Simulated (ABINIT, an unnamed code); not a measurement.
# Quasiparticle gap of CaF2 (Fluorite) in ABINIT

Wanted: ground state, empty states, screening and self-energy for CaF2 (Fluorite).

Method: PBE and many-body steps on it, plane waves, in ABINIT 10.8.3.

## Step 1: The structure

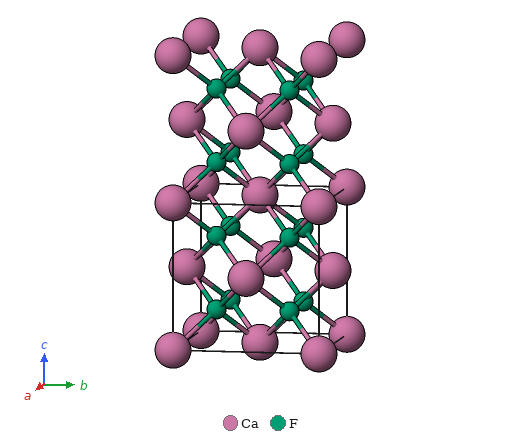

Start, viewed slightly off an axis; calcium pink, fluorine teal. 1×1×2 cells are drawn. This picture shows the conventional cell, with its axes. Some periodic images of atoms are drawn too.

The cell and positions come from the Crystallography Open Database and are kept as given unless a step says otherwise.

## Step 2: Ground state

This step: ABINIT 10.8.3; DFT, PBE, plane waves, norm-conserving pseudopotentials.

The ground-state density comes first.

File run.abi:

```
acell 3*1.0 Angstrom
rprim 
  -0.000000000000 2.731000000000 2.731000000000
  2.731000000000 0.000000000000 2.731000000000
  2.731000000000 2.731000000000 -0.000000000000
ntypat 2
znucl 20 9
natom 3
typat 1 2 2
xred 
  0.000000000000 0.000000000000 0.000000000000
  0.250000000000 0.250000000000 0.250000000000
  0.750000000000 0.750000000000 0.750000000000
pp_dirpath "pseudos"
pseudos "Ca.upf, F.upf"
ecut 36
ngkpt 6 6 6
nshiftk 1
shiftk 0 0 0
kptopt 1
chksymbreak 0
nband 17
occopt 1
tolvrs 1e-10
nstep 60
prtwf 0
optforces 0
optstress 0
indata_prefix "in"
outdata_prefix "out"
tmpdata_prefix "tmp"
```

Started as:

```console
OMP_NUM_THREADS=1 mpirun -n 4 abinit run.abi > log
```

Numbers of over 12 decimals in the logs are rounded to 6 here.

Log:

```text
.Version 10.8.3 of ABINIT. v10.8.2 released Aug 2026.

 Symmetries : space group Fm -3 m (#225); Bravais cF (face-center cubic)
================================================================================
 Values of the parameters that define the memory need of the present run
     intxc =       0    ionmov =       0      iscf =       7    lmnmax =       6
     lnmax =       6     mgfft =      40  mpssoang =       3    mqgrid =    3001
     natom =       3  nloc_mem =       1    nspden =       1   nspinor =       1
    nsppol =       1      nsym =      48    n1xccc =    2501    ntypat =       2
    occopt =       1   xclevel =       2
-    mband =          17        mffmem =           1         mkmem =           4
       mpw =        2858          nfft =       64000          nkpt =          16
================================================================================
  Rough estimation (10% accuracy) of disk space for files :
================================================================================

--------------------------------------------------------------------------------
------------- Echo of variables that govern the present computation ------------
--------------------------------------------------------------------------------
 -outvars: echo values of preprocessed input variables --------
            acell      1.8897261259E+00  1.8897261259E+00  1.8897261259E+00 Bohr

      chksymbreak           0
             ecut      3.60000000E+01 Hartree
-          fftalg         312

              ixc     -101130
              kpt      0.00000000E+00  0.00000000E+00  0.00000000E+00
                       1.66666667E-01  0.00000000E+00  0.00000000E+00
                       3.33333333E-01  0.00000000E+00  0.00000000E+00
                       5.00000000E-01  0.00000000E+00  0.00000000E+00
                       1.66666667E-01  1.66666667E-01  0.00000000E+00
                       3.33333333E-01  1.66666667E-01  0.00000000E+00
                       5.00000000E-01  1.66666667E-01  0.00000000E+00
                      -3.33333333E-01  1.66666667E-01  0.00000000E+00
                      -1.66666667E-01  1.66666667E-01  0.00000000E+00
   [... 5 further rows ...]
                      -3.33333333E-01  3.33333333E-01  1.66666667E-01
                      -3.33333333E-01  5.00000000E-01  1.66666667E-01
         kptrlatt        6    0    0      0    6    0      0    0    6
          kptrlen      4.37911969E+01
P           mkmem           4
            natom           3
            nband          17
            ngfft          40      40      40
             nkpt          16
            nstep          60
             nsym          48
           ntypat           2
              occ      2.000000  2.000000  2.000000  2.000000  2.000000  2.000000
                       2.000000  2.000000  2.000000  2.000000  2.000000  2.000000
                       0.000000  0.000000  0.000000  0.000000  0.000000
        optforces           0
        optstress           0
            prtwf           0
            rprim     -0.0000000000E+00  2.7310000000E+00  2.7310000000E+00
[...]
spgroup         225

           tolvrs      1.00000000E-10

             xred      0.0000000000E+00  0.0000000000E+00  0.0000000000E+00
[...]
znucl       20.00000    9.00000

================================================================================

 chkinp: Checking input parameters for consistency.

================================================================================
== DATASET  1 ==================================================================
-   mpi_nproc: 4, omp_nthreads: 1 (-1 if OMP is not activated)

--- !DatasetInfo
iteration_state: {dtset: 1, }
dimensions: {natom: 3, nkpt: 16, mband: 17, nsppol: 1, nspinor: 1, nspden: 1, mpw: 2858, }
cutoff_energies: {ecut:  36.0, pawecutdg:  -1.0, }
electrons: {nelect:   2.40000000E+01, charge:   0.00000000E+00, occopt:   1.00000000E+00, tsmear:   1.00000000E-02, }

 Real(R)+Recip(G) space primitive vectors, cartesian coordinates (Bohr,Bohr^-1):
 R(1)=  0.0000000  5.1608420  5.1608420  G(1)= -0.0968834  0.0968834  0.0968834
 R(2)=  5.1608420  0.0000000  5.1608420  G(2)=  0.0968834 -0.0968834  0.0968834
 R(3)=  5.1608420  5.1608420  0.0000000  G(3)=  0.0968834  0.0968834 -0.0968834
 Unit cell volume ucvol=  2.7491073E+02 bohr^3
 Angles (23,13,12)=  6.00000000E+01  6.00000000E+01  6.00000000E+01 degrees

 getcut: wavevector=  0.0000  0.0000  0.0000  ngfft=  40  40  40
         ecut(hartree)=     36.000   => boxcut(ratio)=   2.02912

--- Pseudopotential description ------------------------------------------------
- Ca Generated using ONCVPSP code by D. R. Hamann
- 20.00000  10.00000  171031                  znucl, zion, pspdat
12 -101130 2 -1 1766                          pspcod,pspxc,lmax,lloc,mmax
     nproj     2     2     2
  pspatm : epsatm=   12.33471919
         --- l  ekb(1:nproj) -->
[...]
pspatm: atomic psp has been read  and splines computed

- F Generated using ONCVPSP code by D. R. Hamann
-  9.00000   7.00000  171031                  znucl, zion, pspdat
12 -101130 2 -1 832                           pspcod,pspxc,lmax,lloc,mmax
     nproj     2     2     1
  pspatm : epsatm=    4.87625608
         --- l  ekb(1:nproj) -->
[...]
2   -2.441503
 pspatm: atomic psp has been read  and splines computed

   5.30093553E+02                                ecore*ucvol(ha*bohr**3)
--------------------------------------------------------------------------------

_setup2: Arith. and geom. avg. npw (full set) are    2834.199    2834.169

================================================================================

--- !BeginCycle
iteration_state: {dtset: 1, }
solver: {iscf: 7, nstep: 60, nline: 4, wfoptalg: 0, }
tolerances: {tolvrs: 1.00E-10, }

     iter   Etot(hartree)      deltaE(h)  residm     vres2
 ETOT  1  -88.154865761031    -8.815E+01 8.809E-02 2.741E+02
 ETOT  2  -88.178871974641    -2.401E-02 5.204E-02 3.053E+02
 ETOT  3  -88.283308138808    -1.044E-01 4.889E-03 5.949E+00
 ETOT  4  -88.284721903224    -1.414E-03 2.727E-03 1.712E-01
 ETOT  5  -88.284735409524    -1.351E-05 2.334E-03 1.300E-02
 ETOT  6  -88.284736052255    -6.427E-07 5.783E-03 3.836E-04
 ETOT  7  -88.284736062088    -9.832E-09 1.897E-03 4.369E-06
 ETOT  8  -88.284736063206    -1.119E-09 3.032E-03 6.264E-08
 ETOT  9  -88.284736063219    -1.276E-11 6.302E-04 3.478E-09
 ETOT 10  -88.284736063216     3.212E-12 8.414E-04 4.482E-11

 At SCF step   10       vres2   =  4.48E-11 < tolvrs=  1.00E-10 =>converged.

--- !ResultsGS
iteration_state: {dtset: 1, }
comment   : Summary of ground state results
lattice_vectors:
- [ -0.0000000,   5.1608420,   5.1608420, ]
- [  5.1608420,   0.0000000,   5.1608420, ]
- [  5.1608420,   5.1608420,  -0.0000000, ]
lattice_lengths: [   7.29853,    7.29853,    7.29853, ]
lattice_angles: [ 60.000,  60.000,  60.000, ] # degrees, (23, 13, 12)
lattice_volume:   2.7491073E+02
convergence: {deltae:  3.212E-12, res2:  4.482E-11, residm:  8.414E-04, diffor:  0.000E+00, }
etotal    :  -8.82847361E+01
entropy   :   0.00000000E+00
fermie    :   4.44485800E-02
cartesian_stress_tensor: null
pressure_GPa: null
xred      :
- [  0.0000E+00,   0.0000E+00,   0.0000E+00, Ca]
- [  2.5000E-01,   2.5000E-01,   2.5000E-01,  F]
- [  7.5000E-01,   7.5000E-01,   7.5000E-01,  F]
cartesian_forces: null
force_length_stats: {min: null, max: null, mean: null, }

 Integrated electronic density in atomic spheres:
 ------------------------------------------------
 Atom  Sphere_radius  Integrated_density
[...]
2        2.00000          7.07180361
    3        2.00000          7.07180361
================================================================================

 ----iterations are completed or convergence reached----

 Mean square residual over all n,k,spin=   73.289E-07; max=  84.140E-05
 reduced coordinates (array xred) for    3 atoms
       0.000000000000      0.000000000000      0.000000000000
       0.250000000000      0.250000000000      0.250000000000
       0.750000000000      0.750000000000      0.750000000000
 rms dE/dt=  0.0000E+00; max dE/dt=  0.0000E+00; dE/dt below (all hartree)
    1       0.000000000000      0.000000000000      0.000000000000
    2       0.000000000000      0.000000000000      0.000000000000
    3       0.000000000000      0.000000000000      0.000000000000

 cartesian coordinates (angstrom) at end:
    1      0.000000     0.000000     0.000000
    2      1.365500     1.365500     1.365500
    3      4.096500     4.096500     4.096500
 length scales=  1.889726125908  1.889726125908  1.889726125908 bohr
              =  1.000000000000  1.000000000000  1.000000000000 angstroms
 prteigrs : about to open file out_EIG
 Fermi (or HOMO) energy (hartree) =   0.04445   Average Vxc (hartree)=  -0.35627
 Eigenvalues (hartree) for nkpt=  16  k points:
 kpt#   1, nband= 17, wtk=  0.00463, kpt=  0.0000  0.0000  0.0000 (reduced coord)
  -1.27968   -0.68522   -0.65691   -0.57890   -0.57890   -0.57890   -0.03237   -0.03237
  -0.03237    0.03516    0.03516    0.03516    0.31390    0.38217    0.38217    0.45720
   0.45720
 prteigrs : prtvol=0 or 1, do not print more k-points.

--- !EnergyTerms
iteration_state     : {dtset: 1, }
comment             : Components of total free energy in Hartree
kinetic             :  4.57674087367182E+01
hartree             :  2.24567023832731E+01
xc                  : -1.85392509793916E+01
Ewald energy        : -6.00259886384456E+01
psp_core            :  1.92823882838467E+00
local_psp           : -7.79686075591100E+01
non_local_psp       : -1.90323883464443E+00
total_energy        : -8.82847360632157E+01
total_energy_eV     : -2.40235005264065E+03
band_energy         : -8.70401713979713E+00

== END DATASET(S) ==============================================================
================================================================================

 -outvars: echo values of variables after computation  --------
           etotal     -8.8284736063E+01
            nband          17
             nkpt          16
          spgroup         225
 [... the other variables as echoed above ...]

 Calculation completed.
```

Elapsed: 22 s, on 4 MPI ranks of Intel Xeon Platinum 8259CL at 2.50GHz (Skylake/Cascade Lake), shared host; peak memory 0.34 GiB; 86 s of CPU time.

This step gave:

| Property | Result |
| --- | --- |
| total energy | -2402.3501 eV |
| gap | 7.332 eV |
| k of the valence top | 0.5, 0.5, 0 |
| k of the conduction bottom | 0, 0, 0 |
| least direct gap | 7.585 eV |

The gap is indirect, with the least direct gap 0.25 eV higher.

## Step 3: Bands along the symmetry lines

The cheap functional maps the bands first; the places of the edges decide which points the dearer methods must see.

File run.abi:

```
acell 3*1.0 Angstrom
rprim 
  -0.000000000000 2.731000000000 2.731000000000
  2.731000000000 0.000000000000 2.731000000000
  2.731000000000 2.731000000000 -0.000000000000
ntypat 2
znucl 20 9
natom 3
typat 1 2 2
xred 
  0.000000000000 0.000000000000 0.000000000000
  0.250000000000 0.250000000000 0.250000000000
  0.750000000000 0.750000000000 0.750000000000
pp_dirpath "pseudos"
pseudos "Ca.upf, F.upf"
ecut 36
iscf -2
irdden 1
kptopt 0
nkpt 50
kpt 
  0.00000000 0.00000000 0.00000000
  0.06250000 0.00000000 0.06250000
  0.12500000 0.00000000 0.12500000
  0.18750000 0.00000000 0.18750000
  0.25000000 0.00000000 0.25000000
  0.31250000 0.00000000 0.31250000
  0.37500000 0.00000000 0.37500000
  0.43750000 0.00000000 0.43750000
  0.50000000 0.00000000 0.50000000
  0.51562500 0.03125000 0.51562500
  0.53125000 0.06250000 0.53125000
  0.54687500 0.09375000 0.54687500
  0.56250000 0.12500000 0.56250000
  0.57812500 0.15625000 0.57812500
  0.59375000 0.18750000 0.59375000
  0.60937500 0.21875000 0.60937500
  0.62500000 0.25000000 0.62500000
  0.37500000 0.37500000 0.75000000
  0.32812500 0.32812500 0.65625000
  0.28125000 0.28125000 0.56250000
  0.23437500 0.23437500 0.46875000
  0.18750000 0.18750000 0.37500000
  0.14062500 0.14062500 0.28125000
  0.09375000 0.09375000 0.18750000
  0.04687500 0.04687500 0.09375000
  0.00000000 0.00000000 0.00000000
  0.06250000 0.06250000 0.06250000
  0.12500000 0.12500000 0.12500000
  0.18750000 0.18750000 0.18750000
  0.25000000 0.25000000 0.25000000
  0.31250000 0.31250000 0.31250000
  0.37500000 0.37500000 0.37500000
  0.43750000 0.43750000 0.43750000
  0.50000000 0.50000000 0.50000000
  0.50000000 0.46875000 0.53125000
  0.50000000 0.43750000 0.56250000
  0.50000000 0.40625000 0.59375000
  0.50000000 0.37500000 0.62500000
  0.50000000 0.34375000 0.65625000
  0.50000000 0.31250000 0.68750000
  0.50000000 0.28125000 0.71875000
  0.50000000 0.25000000 0.75000000
  0.50000000 0.21875000 0.71875000
  0.50000000 0.18750000 0.68750000
  0.50000000 0.15625000 0.65625000
  0.50000000 0.12500000 0.62500000
  0.50000000 0.09375000 0.59375000
  0.50000000 0.06250000 0.56250000
  0.50000000 0.03125000 0.53125000
  0.50000000 0.00000000 0.50000000
istwfk *1
nband 19
nbdbuf 2
tolwfr 1e-08
nstep 40
prtwf 0
prtvol 0
indata_prefix "in"
outdata_prefix "out"
tmpdata_prefix "tmp"
```

Log:

```text
.Version 10.8.3 of ABINIT. v10.8.2 released Aug 2026.

 Symmetries : space group Fm -3 m (#225); Bravais cF (face-center cubic)
[... echo of the input left out ...]
== DATASET  1 ==================================================================
-   mpi_nproc: 4, omp_nthreads: 1 (-1 if OMP is not activated)

--- !DatasetInfo
iteration_state: {dtset: 1, }
dimensions: {natom: 3, nkpt: 50, mband: 19, nsppol: 1, nspinor: 1, nspden: 1, mpw: 2874, }
cutoff_energies: {ecut:  36.0, pawecutdg:  -1.0, }
electrons: {nelect:   2.40000000E+01, charge:   0.00000000E+00, occopt:   1.00000000E+00, tsmear:   1.00000000E-02, }

 Real(R)+Recip(G) space primitive vectors, cartesian coordinates (Bohr,Bohr^-1):
 R(1)=  0.0000000  5.1608420  5.1608420  G(1)= -0.0968834  0.0968834  0.0968834
 R(2)=  5.1608420  0.0000000  5.1608420  G(2)=  0.0968834 -0.0968834  0.0968834
 R(3)=  5.1608420  5.1608420  0.0000000  G(3)=  0.0968834  0.0968834 -0.0968834
 Unit cell volume ucvol=  2.7491073E+02 bohr^3
 Angles (23,13,12)=  6.00000000E+01  6.00000000E+01  6.00000000E+01 degrees

 getcut: wavevector=  0.0000  0.0000  0.0000  ngfft=  40  40  40
         ecut(hartree)=     36.000   => boxcut(ratio)=   2.02912

--- Pseudopotential description ------------------------------------------------
- Ca Generated using ONCVPSP code by D. R. Hamann
- 20.00000  10.00000  171031                  znucl, zion, pspdat
12 -101130 2 -1 1766                          pspcod,pspxc,lmax,lloc,mmax
     nproj     2     2     2
  pspatm : epsatm=   12.33471919
         --- l  ekb(1:nproj) -->
             0   10.063789    0.972391
             1    3.049878    0.471799
             2   -3.406671   -1.078890
 pspatm: atomic psp has been read  and splines computed

- F Generated using ONCVPSP code by D. R. Hamann
-  9.00000   7.00000  171031                  znucl, zion, pspdat
12 -101130 2 -1 832                           pspcod,pspxc,lmax,lloc,mmax
     nproj     2     2     1
  pspatm : epsatm=    4.87625608
         --- l  ekb(1:nproj) -->
[...]
2   -2.441503
 pspatm: atomic psp has been read  and splines computed

--------------------------------------------------------------------------------

================================================================================
 prteigrs : about to open file out_EIG
 Non-SCF case, kpt    1 (  0.00000  0.00000  0.00000), residuals and eigenvalues=
  1.90E-09  6.74E-09  7.42E-09  1.22E-09  2.24E-09  4.17E-09  2.64E-09  3.02E-09
  2.39E-09  3.12E-09  6.04E-09  6.53E-09  9.95E-10  5.94E-09  8.03E-09  9.79E-09
[...]
-1.2797E+00 -6.8522E-01 -6.5691E-01 -5.7890E-01 -5.7890E-01 -5.7890E-01
 -3.2367E-02 -3.2367E-02 -3.2367E-02  3.5160E-02  3.5160E-02  3.5160E-02
  3.1390E-01  3.8217E-01  3.8217E-01  4.5720E-01  4.5720E-01  4.5720E-01
  6.6866E-01
 Non-SCF case, kpt    2 (  0.06250  0.00000  0.06250), residuals and eigenvalues=
  7.73E-09  6.58E-09  4.58E-09  1.60E-09  7.62E-09  2.50E-09  1.93E-09  3.07E-09
[...]
6.6486E-01
 Non-SCF case, kpt    3 (  0.12500  0.00000  0.12500), residuals and eigenvalues=
[...]
6.5618E-01
[...]
Non-SCF case, kpt   49 (  0.50000  0.03125  0.53125), residuals and eigenvalues=
[...]
5.8984E-01
 Non-SCF case, kpt   50 (  0.50000  0.00000  0.50000), residuals and eigenvalues=
[...]
-5.4144E-02 -1.5724E-02 -1.5724E-02  3.1282E-02  3.1282E-02  4.4449E-02
  3.4376E-01  3.9508E-01  4.1553E-01  4.4421E-01  4.4421E-01  5.3467E-01
  5.9030E-01

--- !ResultsGS
iteration_state: {dtset: 1, }
comment   : Summary of ground state results
lattice_vectors:
- [ -0.0000000,   5.1608420,   5.1608420, ]
- [  5.1608420,   0.0000000,   5.1608420, ]
- [  5.1608420,   5.1608420,  -0.0000000, ]
lattice_lengths: [   7.29853,    7.29853,    7.29853, ]
lattice_angles: [ 60.000,  60.000,  60.000, ] # degrees, (23, 13, 12)
lattice_volume:   2.7491073E+02
convergence: {deltae:  0.000E+00, res2:  0.000E+00, residm:  9.965E-09, diffor:  0.000E+00, }
etotal    :  -8.82847361E+01
entropy   :   0.00000000E+00
fermie    :   4.44485800E-02
cartesian_stress_tensor: null
pressure_GPa: null
xred      :
- [  0.0000E+00,   0.0000E+00,   0.0000E+00, Ca]
- [  2.5000E-01,   2.5000E-01,   2.5000E-01,  F]
- [  7.5000E-01,   7.5000E-01,   7.5000E-01,  F]
cartesian_forces: null
force_length_stats: {min: null, max: null, mean: null, }

 Integrated electronic density in atomic spheres:
 ------------------------------------------------
 Atom  Sphere_radius  Integrated_density
[...]
================================================================================

 ----iterations are completed or convergence reached----

 Mean square residual over all n,k,spin=   51.124E-10; max=  99.648E-10
 reduced coordinates (array xred) for    3 atoms
[...]
cartesian coordinates (angstrom) at end:
    1      0.000000     0.000000     0.000000
    2      1.365500     1.365500     1.365500
    3      4.096500     4.096500     4.096500
 length scales=  1.889726125908  1.889726125908  1.889726125908 bohr
              =  1.000000000000  1.000000000000  1.000000000000 angstroms
 prteigrs : about to open file out_EIG
 Eigenvalues (hartree) for nkpt=  50  k points:
 kpt#   1, nband= 19, wtk=  1.00000, kpt=  0.0000  0.0000  0.0000 (reduced coord)
[...]
kpt#   2, nband= 19, wtk=  1.00000, kpt=  0.0625  0.0000  0.0625 (reduced coord)
[...]
kpt#   3, nband= 19, wtk=  1.00000, kpt=  0.1250  0.0000  0.1250 (reduced coord)
[...]
kpt#  49, nband= 19, wtk=  1.00000, kpt=  0.5000  0.0313  0.5313 (reduced coord)
[...]
0.44424    0.53686    0.58984
 kpt#  50, nband= 19, wtk=  1.00000, kpt=  0.5000  0.0000  0.5000 (reduced coord)
  -1.27807   -0.69775   -0.66805   -0.58268   -0.58268   -0.55409   -0.05414   -0.01572
  -0.01572    0.03128    0.03128    0.04445    0.34376    0.39508    0.41553    0.44421
   0.44421    0.53467    0.59030

== END DATASET(S) ==============================================================
================================================================================

 -outvars: echo values of variables after computation  --------
            nband          19
             nkpt          50
          spgroup         225
 [... the other variables as echoed above ...]

 Calculation completed.
```

Elapsed: 28 s, on 4 MPI ranks; peak memory 0.31 GiB; 1.9 min of CPU time.

Numbers from this step:

- gap: 7.332 eV
- k of the valence top: 0.5, 0, 0.5
- k of the conduction bottom: 0, 0, 0
- least direct gap: 7.585 eV

The gap is 7.332 eV, as in the run before at this level.

The electronic bands at the labelled points (eV, zero at the top of the highest filled band):

```csv
point,band 9,band 10,band 11,band 12,band 13,band 14,band 15,band 16
Γ,-2.09,-0.25,-0.25,-0.25,7.33,9.19,9.19,11.23
X,-1.64,-0.36,-0.36,0.00,8.14,9.54,10.10,10.88
U,-1.49,-0.64,-0.44,-0.10,8.40,9.73,9.83,10.36
jump to K,-1.49,-0.64,-0.44,-0.10,8.40,9.73,9.83,10.36
Γ,-2.09,-0.25,-0.25,-0.25,7.33,9.19,9.19,11.23
L,-1.28,-1.23,-0.83,-0.83,9.40,9.40,9.77,10.77
W,-1.03,-1.03,-0.27,-0.09,8.47,9.76,9.95,9.95
X,-1.64,-0.36,-0.36,0.00,8.14,9.54,10.10,10.88
```

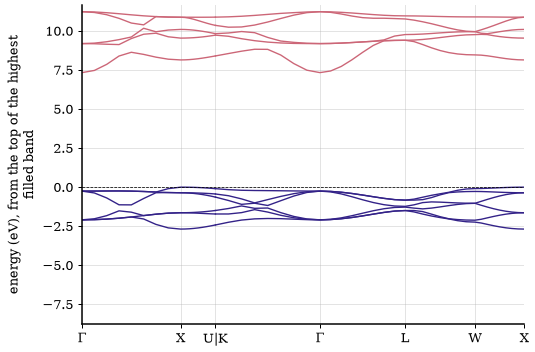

Electronic bands along the path; lines of filled and empty bands in two colours.

[end of part 1 of 2]

[Paths, hosts, dates, memory and timing lines, banners, echoed tables and standing remarks are left out of the program output.]

[Logs are printed without paths, hosts, clocks, repeated set-up lines and the standing remarks that a program may print on its own settings, such as how far it seeks lower states.]

[Runs of the session that timed out or met a known fault of the program may be left out.]

[Hosts, paths, dates, database ids (printed as entryN), source tags and the programs' standing remarks are cut or masked in the printed files.]

[G0W0 gaps are taken among the corrected bands and points alone; a level outside them can change the order at an edge.]

[Where the unnamed code stands beside ABINIT at settings called matched, ABINIT's density can come from a denser mesh and the files from another edition; pairs whose starting gaps differed by over 0.03 eV were left out, so agreement reads better than it is.]
